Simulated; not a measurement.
**Single-point calculation of InSe**

System: InSe (4 atoms in the cell).
Method: DFT, LDA, all-electron LAPW, scalar-relativistic; levels at fixed fractional wave vectors of a strained or displaced cell, no spin polarisation.

The structure derives from an entry of the Crystallography Open Database. It belongs to a series of runs on one base structure; here: under 10 GPa. Figures and captions count atoms from 1; the log counts them from 0 in places.

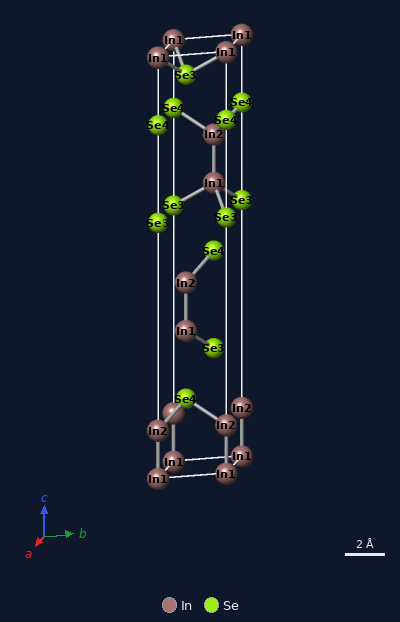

Fig. 1: The structure (ball-and-stick view of the cell 3 times as large as that of the calculation, set on its symmetry axes, seen slightly off an axis; atoms are numbered from 1 in the order of the input). An atom can appear more than once, as a periodic image. Near neighbours in the periodic cell (some may lie outside the picture): In has 1 In at 2.63 Å and 3 Se at 2.54 to 2.55 Å; Se has 3 In at 2.54 to 2.55 Å.

Input file
```yaml
crystal:
  lattice:
    - [1.87785262252, 1.08417871711, 7.61546312729]
    - [-1.87785262252, 1.08417871711, 7.61546312729]
    - [0.0, -2.16835743422, 7.61546312729]
  atoms:
    - { symbol: In, position: [0.001650919685, 0.001650919685, 0.001650919685] }
    - { symbol: In, position: [0.886723076421, 0.886723076421, 0.886723076421] }
    - { symbol: Se, position: [0.393575307045, 0.393575307045, 0.393575307045] }
    - { symbol: Se, position: [0.162050696849, 0.162050696849, 0.162050696849] }
kpoints:
  mp_grid: { grid: [10, 10, 10] }
scf:
  occupations: { method: fixed }
  convergence: { dr2_threshold: 1.0e-10 }
hamiltonian:
  xc: lda
  pseudopotentials: { kind: all_electron, lapw: { basis_error: 0.0005 } }
output:
  forces: true
  stress: true
  eigenstates:
    kpoints:
      - [0.0, 0.0, 0.0]
      - [0.5, 0.5, 0.5]
      - [0.0, 0.5, 0.5]
      - [0.5, 0.0, 0.5]
      - [0.5, 0.5, 0.0]
      - [0.0, 0.0, 0.5]
      - [0.0, 0.5, 0.0]
      - [0.5, 0.0, 0.0]
  eigenvalues: true
```

Launched with:
```bash
dft run input.yaml --threads 1 --pin off --max-ram 3072MiB --backend cpu --events-out ev --progress --plain --runs-dir out
```

What the program printed
```
LAPW: plane waves up to 9.212 Å⁻¹, error target 5.0e-4 eV per atom; small_component_spin mean_spin; Se in spheres of 1.228 Å, 24 of its electrons in bands, Dirac shells []; In in spheres of 1.313 Å, 31 of its electrons in bands, Dirac shells [] (how accurate: hamiltonian.pseudopotentials.lapw.basis_error, Limitations)
Engine: dft, x86_64-unknown-linux-gnu
Pseudopotentials: kind: all_electron
Pseudopotential: In, LAPW, valence charge 31, lapw/all_electron/scalar/gaussian/In, Koelling and Harmon's equation, gaussian nucleus
Pseudopotential: Se, LAPW, valence charge 24, lapw/all_electron/scalar/gaussian/Se, Koelling and Harmon's equation, gaussian nucleus
Functional definition: SPW92
  exchange = slater_x
  correlation = pw_c
davidson cushion auto → on  (no smearing: the cushion is to keep the highest requested band from converging to the state above it; pin scf.eigensolver.cushion to override)
Crystal: 4 atoms, lattice volume = 93.027 Å³
Basis set: ecut = 323.35331067902797 eV, 1241 PW (Γ), FFT grids on a1−a3, a2−a3, a3, exchange–correlation at level 2
Bands: 66, of which v1, the nominal top of the filled ones, is band 55 counted from 1 (54 counted from 0)
Symmetry: 6 space group operations
Space group: R3m (ITA 160), of the structure as read, at distance tolerance 4.5e-5 Å
k-points: 116 of 1000 (time reversal used)
Non-local potential: In, projectors of the file, none
Non-local potential: Se, projectors of the file, none
Initial density: superposition of atomic densities (chi_scale 0.1, normalization cell, long waves 37 % of neutral atoms (reshape's long-wave potential 1.37 eV rms, cloud 2.62 Å wide))
Initial wavefunctions: plane waves of lowest kinetic energy (no species holds an atomic orbital)
Functional: x = slater, c = lda
iter 1 solved again at ethr=1.18e-3 eV; its pass at ethr=1.00e-1 eV (dr2=1.30e0 eV) is discarded
SCF iter   1: F=—  HF=-451892.758432 eV  |F-HF|=—  |Δ(HF+E_count)|=         —  Δρ=2.80e-2  dr2=1.30e0  ethr=1.18e-3  ⟨swp⟩=2.0  Hψ=46738  notcnv=0
preconditioner: auto → Resta (q_TF=auto, 2.806 Å⁻¹)  ε∞=3.1  [insulator: Δε(μ)=0.974 eV  Ē_g=16.388 eV  n_scr=36 (ndim 8)  ℏωp=23.7 eV  f_vac=0.108  ε∞_Penn≈3.1]
SCF iter   2: F=—  HF=-451892.363790 eV  |F-HF|=—  |Δ(HF+E_count)|=   3.95e-1  Δρ=1.33e-2  dr2=2.37e-1  ethr=1.18e-3  ⟨swp⟩=2.8  Hψ=22413  notcnv=0
SCF iter   3: F=—  HF=-451892.307707 eV  |F-HF|=—  |Δ(HF+E_count)|=   5.61e-2  Δρ=7.30e-3  dr2=7.16e-2  ethr=2.15e-4  ⟨swp⟩=2.1  Hψ=23446  notcnv=0
iter 4 solved again at ethr=2.62e-6 eV; its pass at ethr=6.51e-5 eV (dr2=2.88e-3 eV) is discarded
SCF iter   4: F=—  HF=-451892.290970 eV  |F-HF|=—  |Δ(HF+E_count)|=         —  Δρ=1.25e-3  dr2=2.88e-3  ethr=2.62e-6  ⟨swp⟩=2.0  Hψ=40369  notcnv=0
the basis was enlarged: its passes take 482.4 KiB over the memory plan, 1 of 1 planned eigensolver slots
SCF iter   5: F=—  HF=-451892.289971 eV  |F-HF|=—  |Δ(HF+E_count)|=   9.99e-4  Δρ=3.46e-4  dr2=1.69e-4  ethr=2.62e-6  ⟨swp⟩=3.0  Hψ=23874  notcnv=0
SCF iter   6: F=—  HF=-451892.289869 eV  |F-HF|=—  |Δ(HF+E_count)|=   1.02e-4  Δρ=1.63e-4  dr2=2.56e-5  ethr=1.53e-7  ⟨swp⟩=2.7  Hψ=23559  notcnv=0
SCF iter   7: F=—  HF=-451892.289870 eV  |F-HF|=—  |Δ(HF+E_count)|=   4.56e-7  Δρ=6.34e-5  dr2=4.92e-6  ethr=2.33e-8  ⟨swp⟩=3.0  Hψ=24307  notcnv=0
SCF iter   8: F=—  HF=-451892.289870 eV  |F-HF|=—  |Δ(HF+E_count)|=   5.48e-7  Δρ=1.70e-5  dr2=4.31e-7  ethr=4.48e-9  ⟨swp⟩=3.0  Hψ=24499  notcnv=0
SCF iter   9: F=—  HF=-451892.289871 eV  |F-HF|=—  |Δ(HF+E_count)|=   1.23e-7  Δρ=4.89e-6  dr2=3.48e-8  ethr=3.92e-10  ⟨swp⟩=3.0  Hψ=24960  notcnv=0
SCF iter  10: F=—  HF=-451892.289871 eV  |F-HF|=—  |Δ(HF+E_count)|=   6.17e-9  Δρ=2.30e-6  dr2=5.85e-9  ethr=3.16e-11  ⟨swp⟩=3.0  Hψ=24238  notcnv=0
SCF iter  11: F=—  HF=-451892.289871 eV  |F-HF|=—  |Δ(HF+E_count)|=  4.07e-10  Δρ=7.84e-7  dr2=7.92e-10  ethr=1.89e-11 (applied; sched 5.32e-12)  ⟨swp⟩=2.9  Hψ=23608  notcnv=0
SCF iter  12: F=-451892.289871 eV  HF=-451892.289871 eV  |F-HF|=3.49e-10  |Δ(HF+E_count)|=  2.33e-10  Δρ=1.60e-7  dr2=4.06e-11  ethr=1.87e-11 (applied; sched 1.00e-12)  ⟨swp⟩=2.0  Hψ=23430  notcnv=0
SCF 1 converged in 12 iterations: F = -451892.289871 eV  dr2 = 4.06e-11
```

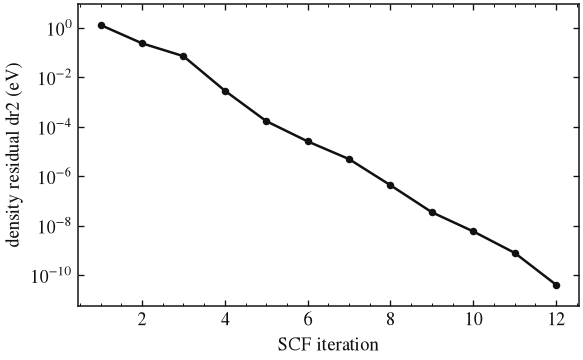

Fig. 2: Convergence of the self-consistent field: density residual dr2 against the SCF iteration. The residual falls at every step.

```
NSCF: frozen V_eff on 8 k-points
SCF converged after 12 iterations
Free energy (F): -451892.289871 eV
Harris-Foulkes:  -451892.289871 eV  (|F-HF|=3.49e-10)
Internal energy: -451892.289871 eV  (E = F + TS)
E sigma→0 (E₀):  -451892.289871 eV
Fermi energy:    12.485925 eV
--- Per-component energies (eV) ---
  E_band       = -12503.089213
  E_kinetic    = 470769.887888
  E_xc         = -13043.442380
  E_electrostatic = -909618.735378  (all electrons and nuclei)
  E_smearing   = -0.000000  (= −TS)
  E_closure    = 0.000000  (closes the sum)
  E_atoms      = -451876.093938  (free atoms, spherical and without spin; not in F)
  Σ components = -451892.289871   (vs F -451892.289871, Δ=0.00e0)
  Basis errors (estimates in eV, not in F): energy 2.1e-4 per atom: plane waves 1.9e-4 (1.1e-4 summed), levels above the bands 0.0e0, relativity 5.1e-9, radial functions 2.2e-5, core shells 1.1e-8; eigenvalues (radial functions only) 3.8e-7; not estimated: angular momenta, meshes, grids; target (lapw.basis_error) 5.0e-4; muffin-tin radii Se 1.228 Å, In 1.313 Å
--- Forces (eV/Å), atoms counted from 1 ---
  atom   1  In     0.00000000     0.00000000    -0.00030359
  atom   2  In     0.00000000     0.00000000     0.00022973
  atom   3  Se     0.00000000    -0.00000000     0.00234505
  atom   4  Se     0.00000000    -0.00000000    -0.00227148
  max |Σ_I F_I| component: 2.87e-7 eV/Å
--- Stress (GPa, compression-positive) ---
       10.003497       0.000000       0.000000
        0.000000      10.003497      -0.000000
        0.000000      -0.000000      10.002576
  P = ⅓ Tr σ = 10.0032 GPa (100.032 kbar)
--- Band table (eV; the first three rows and the last of 116) ---
  k-point 0: bands = ["-416.0708", "-416.0708", "-416.0558", "-416.0558", "-416.0490", "-416.0490", "-416.0421", "-416.0341", "-416.0341", "-416.0271", "-194.6490", "-194.6477", "-134.6891", "-134.6871", "-134.6871", "-134.6860", "-134.6860", "-134.6829", "-102.8557", "-102.8416", "-61.4657", "-61.4657", "-61.4651", "-61.4518", "-61.4518", "-61.4111", "-35.4569", "-35.4569", "-35.4550", "-35.4550", "-35.4504", "-35.4496", "-35.4496", "-35.4473", "-35.4473", "-35.4459", "-2.8104", "-2.5082", "-2.5038", "-2.5038", "-2.3538", "-2.3538", "-2.3481", "-2.3481", "-2.1514", "-2.0902", "-2.0902", "-1.2093", "4.6862", "8.9540", "10.0261", "10.8862", "10.8862", "11.4723", "11.4723", "15.0393", "15.3974", "16.9180", "17.1529", "17.1529", "18.1966", "18.1966", "21.1268", "21.4614", "22.0594", "22.0594"]
  k-point 1: bands = ["-416.0708", "-416.0708", "-416.0558", "-416.0558", "-416.0490", "-416.0490", "-416.0421", "-416.0341", "-416.0341", "-416.0271", "-194.6490", "-194.6477", "-134.6891", "-134.6871", "-134.6871", "-134.6860", "-134.6860", "-134.6829", "-102.8557", "-102.8416", "-61.4658", "-61.4657", "-61.4651", "-61.4519", "-61.4519", "-61.4111", "-35.4569", "-35.4569", "-35.4550", "-35.4550", "-35.4504", "-35.4496", "-35.4495", "-35.4474", "-35.4473", "-35.4458", "-2.8169", "-2.7143", "-2.5029", "-2.4424", "-2.3623", "-2.3427", "-2.3362", "-2.1930", "-2.1506", "-2.0917", "-2.0365", "-1.0764", "4.8133", "8.5486", "9.8966", "10.6740", "10.6925", "11.1549", "11.3684", "15.3388", "15.6944", "16.4877", "17.0897", "17.2170", "17.8478", "18.5152", "20.4067", "21.3786", "21.5605", "22.1266"]
  k-point 2: bands = ["-416.0708", "-416.0708", "-416.0558", "-416.0558", "-416.0490", "-416.0490", "-416.0421", "-416.0341", "-416.0341", "-416.0271", "-194.6490", "-194.6477", "-134.6891", "-134.6871", "-134.6871", "-134.6860", "-134.6860", "-134.6829", "-102.8557", "-102.8416", "-61.4660", "-61.4658", "-61.4651", "-61.4521", "-61.4519", "-61.4111", "-35.4568", "-35.4567", "-35.4552", "-35.4549", "-35.4502", "-35.4495", "-35.4494", "-35.4477", "-35.4473", "-35.4456", "-2.9036", "-2.7657", "-2.5983", "-2.5033", "-2.3767", "-2.3116", "-2.3043", "-2.1771", "-2.0953", "-1.9685", "-1.7434", "-0.7386", "5.1640", "7.6499", "8.9178", "10.2807", "10.3328", "11.0652", "11.2294", "14.8993", "15.0821", "16.5285", "17.0279", "17.3883", "18.5533", "18.9949", "19.6660", "20.8134", "21.5825", "21.7571"]
  k-point 115: bands = ["-416.0708", "-416.0708", "-416.0558", "-416.0558", "-416.0490", "-416.0490", "-416.0421", "-416.0341", "-416.0341", "-416.0271", "-194.6490", "-194.6477", "-134.6891", "-134.6871", "-134.6871", "-134.6860", "-134.6860", "-134.6829", "-102.8557", "-102.8416", "-61.4657", "-61.4657", "-61.4651", "-61.4518", "-61.4518", "-61.4111", "-35.4569", "-35.4569", "-35.4550", "-35.4550", "-35.4504", "-35.4496", "-35.4496", "-35.4473", "-35.4473", "-35.4459", "-2.8101", "-2.5322", "-2.5052", "-2.5052", "-2.3543", "-2.3543", "-2.3468", "-2.3468", "-2.0894", "-2.0894", "-1.9114", "-1.5119", "5.6646", "6.8044", "10.8121", "10.8121", "11.5723", "11.5723", "12.3585", "13.2759", "15.3464", "16.8998", "16.8998", "18.3514", "18.5710", "18.5710", "21.0600", "21.3766", "21.3766", "21.8459"]
```

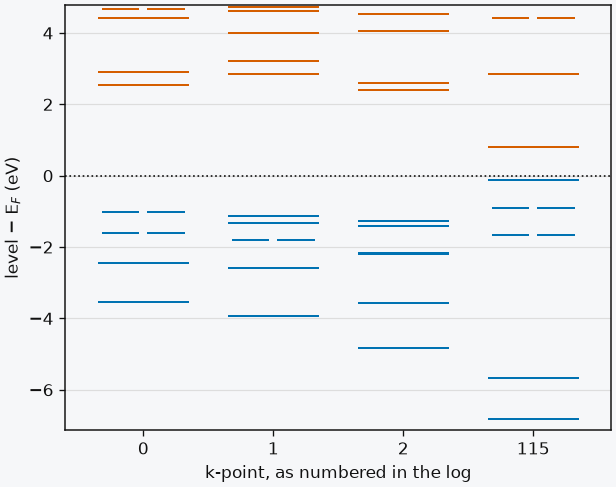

Fig. 3: Kohn–Sham levels near the Fermi level (dotted) at the few k-points that the log prints; levels within 0.02 eV of each other stand side by side. Among these points the highest filled and lowest empty levels are 0.92 eV apart; the gap on the full mesh, 0.62 eV, has an edge at a point that isn't printed.

Results in brief

```json
{"quantity": "outcome", "value": "converged"}
{"quantity": "space group (tolerance 0.01 Å)", "value": "R3m (160)"}
{"quantity": "electrons in bands (core shells apart)", "value": "110"}
{"quantity": "free energy", "value": "−451892.2899 eV"}
{"quantity": "Fermi energy", "value": "12.486 eV"}
{"quantity": "gap on the k-point mesh", "value": "0.62 eV"}
{"quantity": "pressure", "value": "10.00 GPa"}
{"quantity": "largest force (length of the vector)", "value": "0.002 eV/Å"}
{"quantity": "hardware", "value": "1 thread of AMD EPYC (Zen 3), 32 GiB of memory available, shared host"}
{"quantity": "wall time", "value": "7.8 min"}
{"quantity": "peak memory", "value": "1.4 GiB"}
```

Remarks

The cell is under a pressure of 10.0 GPa at this level, so it is not at its equilibrium volume.
